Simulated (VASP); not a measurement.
# BiTeI: electron bands

BiTeI, trigonal, space group P3m1 (No. 156), with a = 4.339 Å and c = 6.854 Å. The bands below were computed with LDA and spin–orbit coupling in VASP (a plane-wave cutoff of 350 eV and 6 × 6 × 4 k-points). Dots are the computed points. Zero is the top of the valence band.

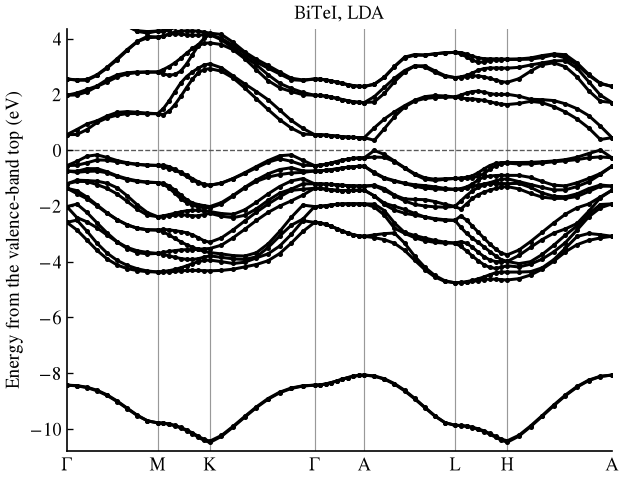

## Read from the plot

1. Where on the path is the highest filled state?
2. Where is the bottom of the conduction band?
3. Is the gap on this path direct, and how large is it?

## Answers

1. Between A and H (about 11 % of the way from A).
2. Between A and L (about 11 % of the way from A).
3. Indirect, 0.35 eV; the smallest vertical gap is 0.37 eV.

LDA as a rule gives too small a gap, so the measured one is probably larger.

Run time: 65 s on 4 MPI ranks of AMD EPYC 9R45 (Zen 5), shared host (VASP, SCF and bands, LDA, spin-orbit, BiTeI, 3 atoms, k-mesh 6×6×4, cutoff 350 eV).
